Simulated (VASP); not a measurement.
# How the atoms of SrTiO₃ vibrate

Tausonite (SrTiO₃, space group Pm3̄m, No. 221); a = 3.871 Å. Drawn are three of the zone-centre modes. The arrows give direction and relative size of each atom's displacement. Modes computed with PBEsol+D3(BJ) in VASP (6 × 6 × 6 k-points), at the computed lattice constants.

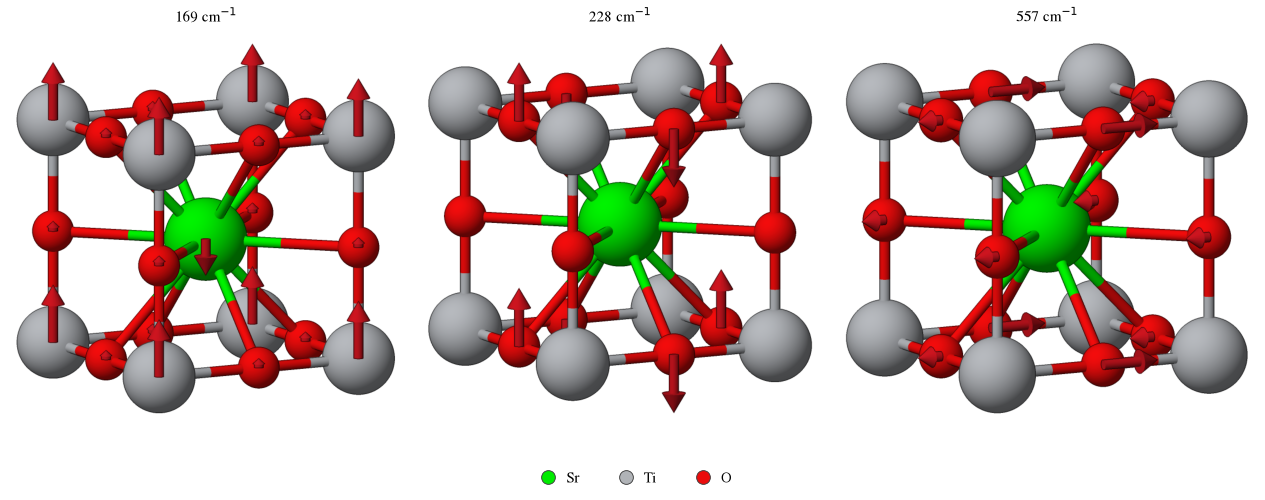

- The mode at 169 cm⁻¹ is threefold, so the motion can also point elsewhere; in it Ti has 56 % of the kinetic energy.
- The mode at 228 cm⁻¹ is threefold, so the motion can also point elsewhere; in it only O atoms move.
- The mode at 557 cm⁻¹ is threefold, so the motion can also point elsewhere; in it O has 100 % of the kinetic energy.

The lowest polar modes of SrTiO₃ at the zone centre depend strongly on volume, functional and k-points, so their values here are no measure of the real ones.

Run time: 64 s on 16 MPI ranks of Intel Xeon Platinum 8259CL at 2.50GHz (Skylake/Cascade Lake), shared host (VASP, finite displacements, PBEsol+D3(BJ), SrTiO3, 5 atoms, k-mesh 6×6×6, cutoff 520 eV).
